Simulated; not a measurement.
# Ge5Br: one candidate of a structure search, part 3 of 3

The task: take a trial cell of Ge5Br to zero force and stress.

DFT PBE, scalar-relativistic, plane waves, PAW.

### 4 Another rough relaxation

The end of the coarse run is made exact in the group found at a tolerance of 0.06 Å and reduced to its primitive cell.

Input file input.yaml:

```yaml
crystal:
  lattice:
    - [3.4784970161, 0.0, 0.0]
    - [-1.7392485081, 3.012466783, 0.0]
    - [0.0, 0.0, 12.3613838348]
  atoms:
    - { symbol: Ge, position: [0.6666666667, 0.3333333333, 0.816177802] }
    - { symbol: Ge, position: [0.0, 0.0, 0.6612755129] }
    - { symbol: Ge, position: [0.6666666667, 0.3333333333, 0.5] }
    - { symbol: Ge, position: [0.0, 0.0, 0.3387244871] }
    - { symbol: Ge, position: [0.6666666667, 0.3333333333, 0.183822198] }
    - { symbol: Br, position: [0.0, 0.0, 0.0] }
basis:
  ecutwfc: 420
kpoints:
  mp_grid: { grid: [6, 6, 2] }
hamiltonian:
  xc: pbe
scf:
  occupations: { method: gaussian, width: 0.1 }
  lower_state_search: "off"
output:
  forces: true
  stress: true
  eigenvalues: true
relax:
  adjacent_minimum: "off"
  f_tol: 0.04
  max_steps: 70
  cell: { stress_tol: 0.4 }
```

Launch:

```console
$ dft run input.yaml --threads 1 --pin off --max-ram 2560MiB --backend cpu --events-out ev --progress --plain --runs-dir out
```

Standard output, cut to the lines that bear on the results:

```text
[...]
relax step  14: F+E_penalty+E_count = -24256.99149533 eV  Δ(F+E_penalty+E_count) = -9.139e-4 eV  max|allowed force component| = 8.456e-3 eV/Å  Δτ_max = 0.0000 Å  P = -0.015 GPa  Ω = 148.377 Å³  stress off target by 4.89e-2 GPa  SCF on the basis re-selected at this cell (its energy is not [...]
SCF converged after 7 iterations
Free energy (F): -24256.991495 eV
[...]
E sigma→0 (E₀):  -24256.988930 eV
[...]
    - { symbol: Ge, position: [-2.775557561562892e-17, -6.961483290632646e-34, 0.6481179607694942] }
    - { symbol: Ge, position: [0.6666666666666667, 0.3333333333333333, 0.5000000000000001] }
    - { symbol: Ge, position: [-2.7755575615628926e-17, 3.2676350141390926e-34, 0.3518820392305056] }
    - { symbol: Ge, position: [0.6666666666666667, 0.3333333333333333, 0.22417407498623307] }
    - { symbol: Br, position: [-2.775557561562892e-17, 1.136568700478675e-34, -2.1342475257132723e-19] }
```

It took 2.3 min on 1 thread of Intel Xeon Platinum 8259CL at 2.50GHz (Skylake/Cascade Lake), shared host; peak memory 0.46 GiB.

### 5 Relaxation on the finer mesh

The end of the coarse run is made exact in the group found at a tolerance of 0.06 Å and reduced to its primitive cell.

Input file input.yaml:

```yaml
crystal:
  lattice:
    - [4.1582175207, 0.0, 0.0]
    - [-2.0791087604, 3.6011220074, 0.0]
    - [0.0, 0.0, 9.9088221245]
  atoms:
    - { symbol: Ge, position: [0.6666666667, 0.3333333333, 0.775825925] }
    - { symbol: Ge, position: [0.0, 0.0, 0.6481179608] }
    - { symbol: Ge, position: [0.6666666667, 0.3333333333, 0.5] }
    - { symbol: Ge, position: [0.0, 0.0, 0.3518820392] }
    - { symbol: Ge, position: [0.6666666667, 0.3333333333, 0.224174075] }
    - { symbol: Br, position: [0.0, 0.0, 0.0] }
basis:
  ecutwfc: 420
kpoints:
  mp_grid: { grid: [12, 12, 4] }
hamiltonian:
  xc: pbe
scf:
  occupations: { method: gaussian, width: 0.1 }
output:
  forces: true
  stress: true
  eigenvalues: true
  write_density: true
  write_potential: true
  elf: true
  volumetric_format: npy
relax:
  adjacent_minimum: "off"
  f_tol: 0.01
  max_steps: 80
  cell: { stress_tol: 0.05 }
```

Launch:

```console
$ dft run input.yaml --threads 1 --pin off --max-ram 2560MiB --backend cpu --events-out ev --progress --plain --runs-dir out
```

Standard output:

```text
Warning: RAYON_NUM_THREADS=1 ignored (pool sized by the plan → 1); use --threads N
[... 9 set-up lines as earlier in the session ...]
Crystal: 6 atoms, lattice volume = 148.377 Å³
Basis set: ecut = 420 eV, 2859 PW (Γ), exchange–correlation on 60×60×144 points (8 copies of the dense FFT grid, shifted against one another)
Bands: 47, of which v1, the nominal top of the filled ones, is band 39 counted from 1 (38 counted from 0)
[... 1 set-up line as earlier in the session ...]
Space group: P-6m2 (ITA 187), of the structure as read, at distance tolerance 5.3e-5 Å
k-points: 57 of 576 (time reversal used)
[... 8 set-up lines as earlier in the session ...]
SCF iter   1: F=—  HF=-24256.929713 eV  |F-HF|=—  |Δ(HF+E_count)|=         —  Δρ=2.18e-3  dr2=9.94e-3  ethr=1.77e-3  ⟨swp⟩=6.7  Hψ=9984  notcnv=0
preconditioner: auto → LDOS  [metal: Δε(μ)=0.029 eV  Ē_g=20.859 eV  σ=0.100 eV  W_gap=0.16  n_scr=36 (ndim 8)  ℏωp=26.7 eV  f_vac=0.051  D(μ)=2.16/eV (n_scr^D=4)  β→1.0]
SCF iter   2: F=—  HF=-24256.928679 eV  |F-HF|=—  |Δ(HF+E_count)|=   1.03e-3  Δρ=1.40e-3  dr2=3.18e-3  ethr=1.29e-5  ⟨swp⟩=2.7  Hψ=5416  notcnv=0  defer=3
SCF iter   3: F=—  HF=-24256.926954 eV  |F-HF|=—  |Δ(HF+E_count)|=   1.73e-3  Δρ=3.07e-4  dr2=2.21e-4  ethr=4.13e-6  ⟨swp⟩=2.1  Hψ=4692  notcnv=0  defer=3
SCF iter   4: F=—  HF=-24256.926868 eV  |F-HF|=—  |Δ(HF+E_count)|=   8.60e-5  Δρ=9.45e-5  dr2=1.76e-5  ethr=2.86e-7  ⟨swp⟩=2.2  Hψ=4698  notcnv=0  defer=3
SCF iter   5: F=—  HF=-24256.926882 eV  |F-HF|=—  |Δ(HF+E_count)|=   1.42e-5  Δρ=2.86e-5  dr2=1.36e-6  ethr=2.28e-8  ⟨swp⟩=2.0  Hψ=3830  notcnv=0  defer=3
SCF iter   6: F=-24256.926882 eV  HF=-24256.926882 eV  |F-HF|=2.08e-8  |Δ(HF+E_count)|=   3.80e-7  Δρ=7.44e-6  dr2=9.55e-8  ethr=1.30e-10  ⟨swp⟩=12.4  Hψ=21317  notcnv=0
SCF 1 converged in 6 iterations: F = -24256.926882 eV  dr2 = 9.55e-8
relax step   1: F+E_penalty+E_count = -24256.92688242 eV  Δ(F+E_penalty+E_count) = +0.000e0 eV  max|allowed force component| = 9.598e-3 eV/Å  Δτ_max = 0.0000 Å  P = +0.198 GPa  Ω = 148.377 Å³  (6 SCF iters, dr2 threshold 1.00e-7 eV, accepted)
Crystal: 6 atoms, lattice volume = 149.339 Å³
[... 2 set-up lines as earlier in the session ...]
iter 1 solved again at ethr=4.80e-6 eV; its pass at ethr=3.10e-3 eV (dr2=3.69e-3 eV) is discarded
SCF iter   1: F=—  HF=-24256.928997 eV  |F-HF|=—  |Δ(HF+E_count)|=         —  Δρ=5.30e-4  dr2=3.61e-3  ethr=4.80e-6  ⟨swp⟩=2.0  Hψ=11373  notcnv=0
preconditioner: auto → LDOS  [metal: Δε(μ)=0.020 eV  Ē_g=20.833 eV  σ=0.100 eV  W_gap=0.11  n_scr=36 (ndim 8)  ℏωp=26.7 eV  f_vac=0.055  D(μ)=2.28/eV (n_scr^D=4)  β→1.0]
SCF iter   2: F=—  HF=-24256.928624 eV  |F-HF|=—  |Δ(HF+E_count)|=   3.73e-4  Δρ=3.84e-4  dr2=9.07e-4  ethr=4.68e-6  ⟨swp⟩=2.0  Hψ=3000  notcnv=0
SCF iter   3: F=—  HF=-24256.928489 eV  |F-HF|=—  |Δ(HF+E_count)|=   1.35e-4  Δρ=6.85e-5  dr2=2.10e-5  ethr=1.18e-6  ⟨swp⟩=2.1  Hψ=3313  notcnv=0
SCF iter   4: F=—  HF=-24256.928488 eV  |F-HF|=—  |Δ(HF+E_count)|=   1.09e-6  Δρ=1.43e-5  dr2=3.46e-7  ethr=2.73e-8  ⟨swp⟩=2.3  Hψ=4927  notcnv=0
SCF iter   5: F=-24256.928488 eV  HF=-24256.928488 eV  |F-HF|=3.91e-8  |Δ(HF+E_count)|=   6.25e-8  Δρ=5.61e-6  dr2=5.85e-8  ethr=3.58e-10  ⟨swp⟩=10.6  Hψ=19258  notcnv=0
SCF 2 converged in 5 iterations: F = -24256.928488 eV  dr2 = 5.85e-8
relax step   2: F+E_penalty+E_count = -24256.92848791 eV  Δ(F+E_penalty+E_count) = -1.605e-3 eV  max|allowed force component| = 2.023e-2 eV/Å  Δτ_max = 0.0017 Å  P = +0.016 GPa  Ω = 149.339 Å³  energy of the carried Pulay correction = -1.383e-4 eV  (5 SCF iters, dr2 threshold 2.75e-7 eV, accepted)
Crystal: 6 atoms, lattice volume = 149.833 Å³
Basis set: ecut = 420 eV, 2895 PW (Γ), exchange–correlation on 60×60×144 points (8 copies of the dense FFT grid, shifted against one another)
iter 1 solved again at ethr=2.20e-6 eV; its pass at ethr=3.10e-3 eV (dr2=1.69e-3 eV) is discarded
SCF iter   1: F=—  HF=-24256.929288 eV  |F-HF|=—  |Δ(HF+E_count)|=         —  Δρ=6.52e-4  dr2=1.65e-3  ethr=2.20e-6  ⟨swp⟩=2.0  Hψ=11628  notcnv=0
preconditioner: auto → LDOS  [metal: Δε(μ)=0.011 eV  Ē_g=20.833 eV  σ=0.100 eV  W_gap=0.06  n_scr=36 (ndim 8)  ℏωp=26.6 eV  f_vac=0.056  D(μ)=2.32/eV (n_scr^D=4)  β→1.0]
SCF iter   2: F=—  HF=-24256.928914 eV  |F-HF|=—  |Δ(HF+E_count)|=   3.74e-4  Δρ=3.27e-4  dr2=3.02e-4  ethr=2.14e-6  ⟨swp⟩=2.0  Hψ=3456  notcnv=0
SCF iter   3: F=—  HF=-24256.928854 eV  |F-HF|=—  |Δ(HF+E_count)|=   6.01e-5  Δρ=6.88e-5  dr2=1.40e-5  ethr=3.93e-7  ⟨swp⟩=2.2  Hψ=4038  notcnv=0
SCF iter   4: F=—  HF=-24256.928851 eV  |F-HF|=—  |Δ(HF+E_count)|=   3.25e-6  Δρ=2.19e-5  dr2=7.16e-7  ethr=1.81e-8  ⟨swp⟩=2.9  Hψ=4964  notcnv=0
SCF iter   5: F=—  HF=-24256.928851 eV  |F-HF|=—  |Δ(HF+E_count)|=   2.19e-8  Δρ=8.15e-6  dr2=7.81e-8  ethr=9.30e-10  ⟨swp⟩=2.4  Hψ=4921  notcnv=0
SCF iter   6: F=-24256.928851 eV  HF=-24256.928851 eV  |F-HF|=2.75e-9  |Δ(HF+E_count)|=   1.36e-8  Δρ=2.56e-6  dr2=8.84e-9  ethr=3.32e-11  ⟨swp⟩=8.5  Hψ=18555  notcnv=0
SCF 3 converged in 6 iterations: F = -24256.928851 eV  dr2 = 8.84e-9
relax step   3: F+E_penalty+E_count = -24256.92885087 eV  Δ(F+E_penalty+E_count) = -3.630e-4 eV  max|allowed force component| = 1.599e-2 eV/Å  Δτ_max = 0.0107 Å  P = +0.075 GPa  Ω = 149.833 Å³  energy of the carried Pulay correction = -2.086e-4 eV  (6 SCF iters, dr2 threshold 2.56e-8 eV, accepted)
Crystal: 6 atoms, lattice volume = 149.996 Å³
iter 1 solved again at ethr=8.13e-8 eV; its pass at ethr=3.10e-3 eV (dr2=6.26e-5 eV) is discarded
SCF iter   1: F=—  HF=-24256.928921 eV  |F-HF|=—  |Δ(HF+E_count)|=         —  Δρ=1.05e-4  dr2=6.34e-5  ethr=8.13e-8  ⟨swp⟩=2.0  Hψ=11334  notcnv=0
preconditioner: auto → LDOS  [metal: Δε(μ)=0.013 eV  Ē_g=20.825 eV  σ=0.100 eV  W_gap=0.07  n_scr=36 (ndim 8)  ℏωp=26.6 eV  f_vac=0.057  D(μ)=2.32/eV (n_scr^D=4)  β→1.0]
SCF iter   2: F=—  HF=-24256.928916 eV  |F-HF|=—  |Δ(HF+E_count)|=   5.56e-6  Δρ=6.47e-5  dr2=1.72e-5  ethr=8.13e-8  ⟨swp⟩=2.5  Hψ=4201  notcnv=0
SCF iter   3: F=—  HF=-24256.928909 eV  |F-HF|=—  |Δ(HF+E_count)|=   6.94e-6  Δρ=1.53e-5  dr2=9.97e-7  ethr=2.23e-8  ⟨swp⟩=2.5  Hψ=4846  notcnv=0
SCF iter   4: F=—  HF=-24256.928908 eV  |F-HF|=—  |Δ(HF+E_count)|=   1.37e-7  Δρ=4.42e-6  dr2=5.96e-8  ethr=1.29e-9  ⟨swp⟩=2.0  Hψ=4861  notcnv=0
SCF iter   5: F=-24256.928908 eV  HF=-24256.928908 eV  |F-HF|=3.03e-9  |Δ(HF+E_count)|=   8.22e-9  Δρ=1.73e-6  dr2=4.33e-9  ethr=4.83e-11  ⟨swp⟩=8.1  Hψ=15262  notcnv=0
SCF 4 converged in 5 iterations: F = -24256.928908 eV  dr2 = 4.33e-9
relax step   4: F+E_penalty+E_count = -24256.92890842 eV  Δ(F+E_penalty+E_count) = -5.756e-5 eV  max|allowed force component| = 1.872e-3 eV/Å  Δτ_max = 0.0024 Å  P = -0.013 GPa  Ω = 149.996 Å³  energy of the carried Pulay correction = -2.322e-4 eV  (5 SCF iters, dr2 threshold 3.72e-8 eV, accepted)
[... 1 set-up line as earlier in the session ...]
iter 1 solved again at ethr=2.09e-7 eV; its pass at ethr=3.10e-3 eV (dr2=1.61e-4 eV) is discarded
SCF iter   1: F=—  HF=-24256.920279 eV  |F-HF|=—  |Δ(HF+E_count)|=         —  Δρ=4.93e-4  dr2=1.04e-5  ethr=2.09e-7  ⟨swp⟩=3.0  Hψ=16355  notcnv=0
preconditioner: auto → LDOS  [metal: Δε(μ)=0.014 eV  Ē_g=20.827 eV  σ=0.100 eV  W_gap=0.08  n_scr=36 (ndim 8)  ℏωp=26.6 eV  f_vac=0.056  D(μ)=2.32/eV (n_scr^D=4)  β→1.0]
SCF iter   2: F=—  HF=-24256.929132 eV  |F-HF|=—  |Δ(HF+E_count)|=   8.85e-3  Δρ=3.36e-5  dr2=3.69e-6  ethr=1.35e-8  ⟨swp⟩=3.8  Hψ=5322  notcnv=0
SCF iter   3: F=—  HF=-24256.929127 eV  |F-HF|=—  |Δ(HF+E_count)|=   4.66e-6  Δρ=1.58e-5  dr2=3.02e-7  ethr=4.79e-9  ⟨swp⟩=2.0  Hψ=3452  notcnv=0
SCF iter   4: F=—  HF=-24256.929133 eV  |F-HF|=—  |Δ(HF+E_count)|=   5.54e-6  Δρ=6.50e-6  dr2=9.68e-8  ethr=3.93e-10  ⟨swp⟩=2.0  Hψ=4884  notcnv=0
SCF iter   5: F=—  HF=-24256.929133 eV  |F-HF|=—  |Δ(HF+E_count)|=   9.99e-8  Δρ=2.20e-6  dr2=7.83e-9  ethr=1.26e-10  ⟨swp⟩=2.0  Hψ=4880  notcnv=0
SCF iter   6: F=—  HF=-24256.929133 eV  |F-HF|=—  |Δ(HF+E_count)|=   5.95e-9  Δρ=4.91e-7  dr2=5.59e-10  ethr=1.02e-11  ⟨swp⟩=2.6  Hψ=4942  notcnv=0
SCF iter   7: F=—  HF=-24256.929133 eV  |F-HF|=—  |Δ(HF+E_count)|=  1.96e-10  Δρ=1.70e-7  dr2=6.35e-11  ethr=1.00e-12  ⟨swp⟩=2.0  Hψ=4877  notcnv=0
SCF iter   8: F=-24256.929133 eV  HF=-24256.929133 eV  |F-HF|=3.64e-12  |Δ(HF+E_count)|=  5.46e-11  Δρ=3.47e-8  dr2=2.71e-12  ethr=1.00e-12  ⟨swp⟩=6.0  Hψ=11000  notcnv=0
SCF 5 converged in 8 iterations: F = -24256.929133 eV  dr2 = 2.71e-12
relax step   5: F+E_penalty+E_count = -24256.92913279 eV  Δ(F+E_penalty+E_count) = -2.244e-4 eV  max|allowed force component| = 1.893e-3 eV/Å  Δτ_max = 0.0000 Å  P = -0.013 GPa  Ω = 149.996 Å³  stress off target by 2.25e-2 GPa  SCF on the basis re-selected at this cell (its energy is not comparable with the rows above)  (8 SCF iters)
basis re-selected at this cell: Δ(F+E_penalty+E_count) = -2.244e-4 eV, ΔP = +0.000 GPa vs the last step (what re-selecting the basis moved, of the pressure what is left beyond the Pulay correction that the steps carried, after the strain that the cell walked since its last selection, with what the two solves' SCF thresholds leave and, on support functions, any second-order correction that the steps lacked; it is no measure of the basis error at this ecutwfc). This SCF's stress stands 2.25e-2 GPa from its target on what of the cell is left free (relax.cell.stress_tol is 5.00e-2 GPa) and its largest allowed force component is 1.89e-3 eV/Å (relax.f_tol is 1.00e-2 eV/Å): within both
SCF converged after 8 iterations
Free energy (F): -24256.929133 eV
Harris-Foulkes:  -24256.929133 eV  (|F-HF|=3.64e-12)
Internal energy: -24256.917518 eV  (E = F + TS)
E sigma→0 (E₀):  -24256.923325 eV
Entropy (-TS):   -0.011615 eV (-1.936 meV/atom)
Fermi energy:    6.890523 eV
--- Per-component energies (eV) ---
  E_band       = -845.466671
  E_kinetic    = 680.335956
  E_local      = -14521.363780  (includes V_loc(G=0)·N_el)
  E_nonlocal   = 2145.573373
  E_hartree    = 6406.991297
  E_xc         = -639.302035
  E_vxc        = -421.756580  (∫ρ·V_xc dr)
  E_paw        = -12327.552056  (= ΣΔE_a)
  E_vpaw       = -1542.240074  (= ΣTr[D̂ρ^β])
  E_aug_tail   = 0.001783  (compensation charges beyond the density's cutoff)
  E_ewald      = -6001.602056
  E_smearing   = -0.011615  (= −TS)
  E_closure    = 0.000000  (closes the sum)
  Σ components = -24256.929133   (vs F -24256.929133, Δ=0.00e0)
--- Forces (eV/Å), atoms counted from 1 ---
  atom   1  Ge     0.00000000     0.00000000    -0.00189257
  atom   2  Ge     0.00000000    -0.00000000     0.00112447
  atom   3  Ge    -0.00000000     0.00000000    -0.00000000
  atom   4  Ge     0.00000000    -0.00000000    -0.00112447
  atom   5  Ge     0.00000000     0.00000000     0.00189257
  atom   6  Br     0.00000000    -0.00000000     0.00000000
  max |Σ_I F_I| component: 1.20e-16 eV/Å
--- Stress (GPa, compression-positive) ---
       -0.008598      -0.000000       0.000000
       -0.000000      -0.008598       0.000000
        0.000000       0.000000      -0.022485
  P = ⅓ Tr σ = -0.0132 GPa (-0.132 kbar)
--- Band table (eV; the first three rows and the last of 57) ---
  k-point 0: bands = ["-17.9278", "-17.8936", "-17.8936", "-17.8840", "-17.8833", "-17.8833", "-17.8505", "-17.8505", "-17.8505", "-17.8505", "-17.8297", "-17.8297", "-17.7900", "-17.7900", "-17.7515", "-17.6391", "-17.5961", "-17.5961", "-17.5873", "-17.5835", "-17.5835", "-17.5802", "-17.5802", "-17.5651", "-17.5651", "-7.6399", "-5.3316", "-3.8315", "-0.6405", "1.7337", "3.2215", "4.7395", "4.8870", "4.8870", "5.5293", "5.5293", "6.6769", "6.7555", "6.7555", "7.1946", "9.2164", "9.2164", "9.3957", "9.3957", "10.0064", "10.2246", "10.2246"]
  k-point 1: bands = ["-17.9276", "-17.8937", "-17.8937", "-17.8843", "-17.8833", "-17.8833", "-17.8505", "-17.8505", "-17.8505", "-17.8505", "-17.8297", "-17.8297", "-17.7900", "-17.7900", "-17.7515", "-17.6391", "-17.5961", "-17.5961", "-17.5873", "-17.5835", "-17.5835", "-17.5802", "-17.5802", "-17.5651", "-17.5651", "-7.6377", "-5.3658", "-3.7433", "-0.8432", "2.0417", "3.2237", "4.5740", "4.9417", "4.9417", "5.4124", "5.4124", "6.5081", "6.8592", "6.8592", "7.3279", "9.2364", "9.2364", "9.3398", "9.3398", "9.7149", "10.1752", "10.1752"]
  k-point 2: bands = ["-17.9274", "-17.8937", "-17.8937", "-17.8846", "-17.8832", "-17.8832", "-17.8505", "-17.8505", "-17.8505", "-17.8505", "-17.8297", "-17.8297", "-17.7900", "-17.7900", "-17.7514", "-17.6391", "-17.5961", "-17.5961", "-17.5873", "-17.5835", "-17.5835", "-17.5802", "-17.5802", "-17.5651", "-17.5651", "-7.6354", "-5.3978", "-3.6523", "-1.0271", "2.3663", "3.2211", "4.3779", "5.0324", "5.0324", "5.2680", "5.2680", "6.3084", "6.9570", "6.9570", "7.5812", "9.2579", "9.2579", "9.2741", "9.2822", "9.2822", "10.1236", "10.1236"]
  k-point 56: bands = ["-17.9228", "-17.8860", "-17.8843", "-17.8825", "-17.8797", "-17.8721", "-17.8477", "-17.8465", "-17.8389", "-17.8384", "-17.8258", "-17.8172", "-17.7935", "-17.7790", "-17.7568", "-17.6394", "-17.6156", "-17.6136", "-17.6018", "-17.5916", "-17.5888", "-17.5851", "-17.5800", "-17.5704", "-17.5676", "-7.3684", "-2.9339", "-2.3722", "-1.6133", "-0.6325", "0.6815", "2.3008", "2.8428", "3.1106", "3.2192", "4.8493", "5.7570", "6.1976", "6.7400", "7.6122", "8.1808", "10.2477", "10.8561", "11.0785", "12.0135", "12.3521", "12.4246"]
--- Relaxed structure (4 steps of the walk, 4 accepted, 1 SCFs on fresh bases) ---
  F+E_penalty+E_count = -24256.92913279 eV   max|allowed force component| = 1.893e-3 eV/Å   (the final SCF, on the basis selected at the relaxed cell)
  cell:  # Å, volume = 149.9959 Å³
    - [4.187777539343572, 2.907262356406508e-11, 0.0]
    - [-2.0938887696969637, 3.6267217344548843, 0.0]
    - [0.0, 0.0, 9.8760136288779]
  atoms:
    - { symbol: Ge, position: [0.6666666666666667, 0.33333333333333337, 0.7748157531411232] }
    - { symbol: Ge, position: [-2.7755575615628914e-17, -5.942376177130242e-35, 0.6475259638069375] }
    - { symbol: Ge, position: [0.6666666666666667, 0.33333333333333337, 0.5000000000000001] }
    - { symbol: Ge, position: [-2.7755575615628914e-17, -1.6638653282512212e-34, 0.3524740361930625] }
    - { symbol: Ge, position: [0.6666666666666667, 0.33333333333333337, 0.22518424685887692] }
    - { symbol: Br, position: [-2.7755575615628914e-17, 5.46698607623359e-34, 0.0] }
```

Wall time 4.2 min (1 thread of Intel Xeon Platinum 8259CL at 2.50GHz (Skylake/Cascade Lake), shared host); peak memory 0.64 GiB.

The steps of the relaxation:

| step | E - E(step 1) (eV/cell) | largest force component (eV/Å) | pressure (GPa) | volume (Å³) |
| --- | --- | --- | --- | --- |
| 1 | 0.0000 | 0.0096 | 0.20 | 148.38 |
| 2 | -0.0016 | 0.0202 | 0.02 | 149.34 |
| 3 | -0.0020 | 0.0160 | 0.07 | 149.83 |
| 4 | -0.0020 | 0.0019 | -0.01 | 150.00 |
| 5 | -0.0023 | 0.0019 | -0.01 | 150.00 |

Step 1 is the start. Step 5 repeats the geometry before it on a plane-wave basis chosen anew for that cell, so its energy need not be comparable with the rows above.

|  | before | after | change |
| --- | --- | --- | --- |
| a (Å) | 4.158 | 4.188 | +0.7 % |
| b (Å) | 4.158 | 4.188 | +0.7 % |
| c (Å) | 9.909 | 9.876 | -0.3 % |
| volume (Å³/atom) | 24.73 | 25.00 | +1.1 % |
| shortest distance (Å) | 2.714 | 2.714 | 0.0 % |
| space group (0.01 Å) | P-6m2 | P-6m2 | same |

Forces and stress were held to the start's 12 operations: a distortion of lower symmetry was not tested.

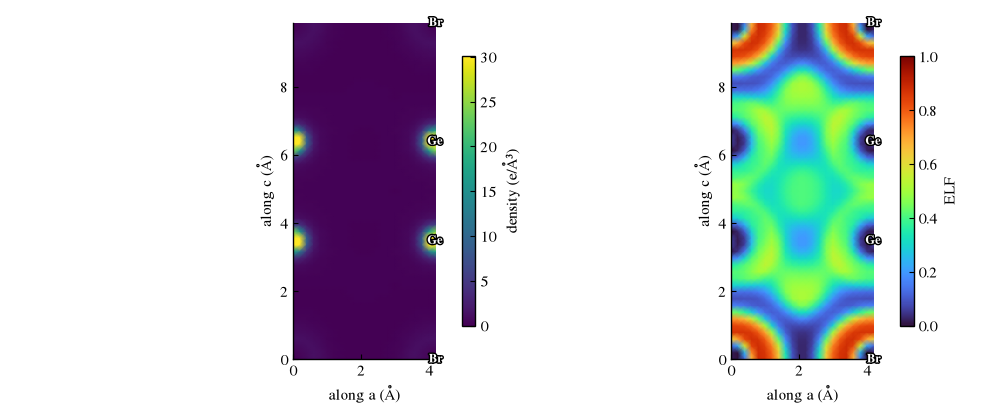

Density (left) and ELF (right) in a lattice plane of the grid's cell (edges 4.19 and 9.88 Å, at 0.000 of the third edge), which holds Ge and Br. Only atoms in the plane are labelled; the density scale stops at 30.05 e/Å³. Both are smooth fields of the valence electrons: close to the nuclei they are not physical.

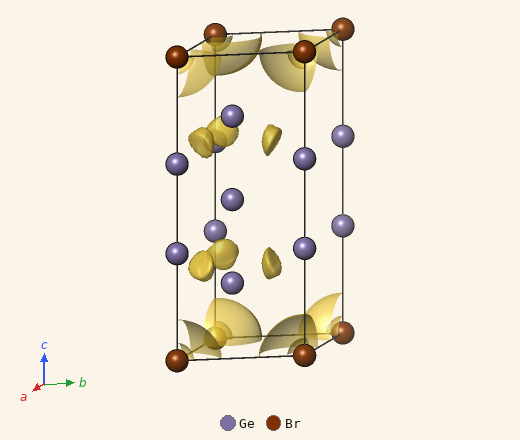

Surface of ELF = 0.55, drawn in one cell.

Maxima of ELF outside the ion cores: 0.88 in the shell around Br, 0.9 Å from Br; 0.61 on the Ge–Ge line, 1.3 Å from Ge; 0.54 beside Ge, off the lines to its neighbours, 1.2 Å from Ge.

### 6 Results

What follows sums up all 3 parts. Changes of volume or cell count from the first structure of part 1.

| quantity | value |
| --- | --- |
| symmetry at the end (tolerance 0.05 Å) | space group P-6m2 (No. 187) |
| conventional cell | a = 4.188 Å, b = 4.188 Å, c = 9.876 Å, α = 90.00°, β = 90.00°, γ = 120.00° |
| volume | 25.00 Å³/atom |
| energy over the elements | +0.19 eV/atom |
| gap on the mesh | none (metal) |

**Reading.** The space group P-6m2 (No. 187) is kept, and the volume per atom shrinks by 8.5 % from the first guess. With a positive formation energy it can't be a ground state. No finished test with a distortion of lower symmetry is shown, so the end may be a saddle point. Spin polarisation is off in the runs that give these values; a magnetic solution could lie lower.
